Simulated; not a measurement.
# Structure of MoTe₂

MoTe₂ in the hexagonal space group P6̄m2; a = 3.467 Å and c = 17.520 Å. This is the relaxed structure, by LDA.

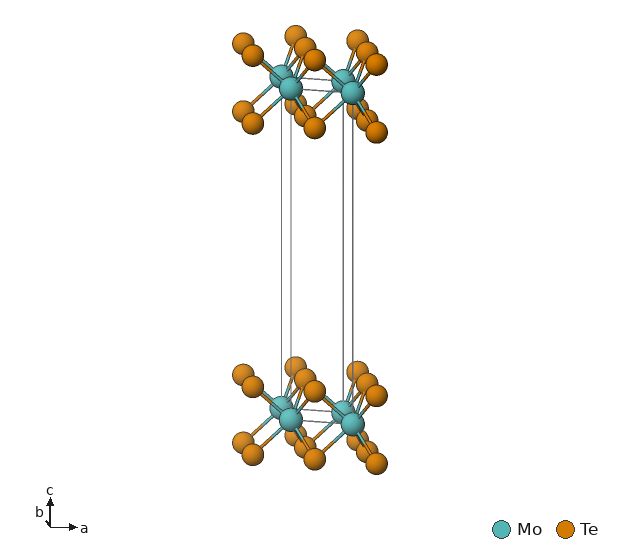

Thin lines mark the conventional cell. Atoms beyond the cell are drawn where they complete the neighbours of those inside.

Around each Mo lie six Te, at the corners of a trigonal prism, 2.69 Å away. The MoTe₆ trigonal prisms share edges with one another. Each Te is bound to three Mo. The bonds drawn link the atoms into layers; none run from one layer to the next.

With 1 formula unit in a cell of 182.3 Å³ the density is 3.20 g/cm³.

The run (cell relaxation, LDA, Te2Mo, 3 atoms, k-mesh 9×9×2, cutoff 420 eV) took 22 s on 2 threads of Arm Neoverse V2, shared host.
